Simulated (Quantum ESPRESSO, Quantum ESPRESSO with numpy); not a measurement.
BeS, space group F-43m: electron mobility against temperature.

Method: DFT LDA, scalar-relativistic, plane waves, PseudoDojo norm-conserving pseudopotentials (Quantum ESPRESSO with numpy post-processing). Run with ε∞ 5.467, ε static 7.185, LO energy 84.36 meV, effective (Hellwarth-Biaggio B), longitudinal modulus 198.7 GPa, potential reference deepest semicore band, electron DOS mass 0.393 m_e, one valley and band, electron conductivity mass 0.353 m_e, electron valleys or bands 3, electron deformation potential 7.42 eV (0.5 at least), hole DOS mass 0.957 m_e, one valley and band, hole conductivity mass 0.592 m_e, hole valleys or bands 3, hole deformation potential 6.89 eV (0.5 at least). The relaxation-time mobilities include in-scattering, computed again from the inputs after a first pass without it. The continuum model cannot tell whether a carrier traps itself on a few atoms, as holes do in many halides and oxides. Two models stand side by side: the polaron model dresses the carrier and counts polar modes alone, while the relaxation-time model keeps the bare mass and adds acoustic and impurity scattering, so their mobilities need not agree. Hellwarth's formula also reads low where kT is well under the phonon energy, by about 3kT/2ħω.

The database entry behind the starting cell differs from later determinations by our own check (0.1 to 0.3 % short, probably kX units), so it need not match the best structure at ambient conditions.

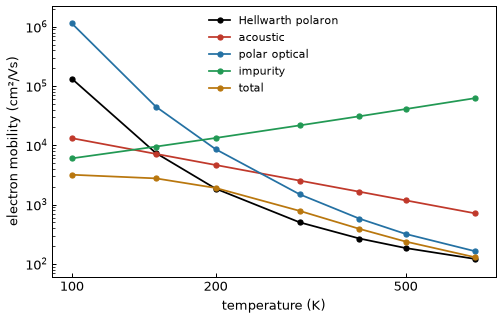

Electron mobility, plotted against temperature.

**Question.** What are the main numbers here, and why do they look so?

More phonons scatter more, so the phonon-limited mobility falls as the temperature rises. The electron mobility is 502 cm²/Vs at 300 K (Hellwarth polaron); 2540 cm²/Vs at 300 K (acoustic), going as T^-1.5 above 200 K; 1490 cm²/Vs at 300 K (polar optical).

Models at n = N_ionised = 1e16 cm^-3; no intervalley or optical deformation scattering. Electron mobility against temperature; values in cm²/Vs:

```tsv
temperature (K)	Hellwarth polaron	acoustic	polar optical	impurity	total
100	1.3e5	13200	1.1e6	6030	3190
150	7400	7170	44800	9520	2770
200	1860	4660	8610	13300	1910
300	502	2540	1490	21700	783
400	268	1650	580	30900	390
500	185	1180	320	40900	238
700	121	711	163	62600	129
```

Wall times in the study that this comes from, which may hold more runs than are used here (LDA, BeS, 2 atoms, cutoff 88 Ry), on shared hosts:

| program | run | k-mesh | dense mesh | hardware | runs | wall time |
| --- | --- | --- | --- | --- | --- | --- |
| Quantum ESPRESSO's pw.x | SCF | 6×6×6 | – | 4 MPI ranks of Arm Neoverse V2 | 5 | 1.9 to 3.5 s each |
| Quantum ESPRESSO's pw.x | cell relaxation | 8×8×8 | – | 4 MPI ranks of Arm Neoverse V2 | 1 | 13 s |
| Quantum ESPRESSO's pw.x | SCF | 8×8×8 | – | 4 MPI ranks of Arm Neoverse V2 | 1 | 3.7 s |
| Quantum ESPRESSO's pw.x | states at fixed density | 22×22×22 | 22×22×22 | 4 MPI ranks of Arm Neoverse V2 | 1 | 32 s |
| Quantum ESPRESSO's pw.x | bands at fixed density | – | – | 4 MPI ranks of Arm Neoverse V2 | 8 | 1.1 to 11 s each |
| Quantum ESPRESSO's pw.x | relaxation of atoms | 6×6×6 | – | 4 MPI ranks of Arm Neoverse V2 | 2 | 9.5 to 9.8 s each |
| Quantum ESPRESSO's ph.x | phonons by linear response | 8×8×8 | – | 4 MPI ranks of Arm Neoverse V2 | 1 | 42 s |
| Quantum ESPRESSO's dynmat.x | zone-centre modes, IR and Raman | 8×8×8 | – | 1 thread of Arm Neoverse V2 | 2 | 0.51 to 0.52 s each |

Each time is that of one step. Some steps read the files of earlier runs, which need not all be listed here.

[Launcher and loader lines and one remark on files are left out of these logs.]

[Logs are printed without paths, hosts, clocks, repeated set-up lines and the standing remarks that a program may print on its own settings, such as how far it seeks lower states.]

[Hosts, paths, dates, database ids (printed as entryN), source tags and the programs' standing remarks are cut or masked in the printed files.]

[This study's Quantum ESPRESSO runs used version 7.5.]
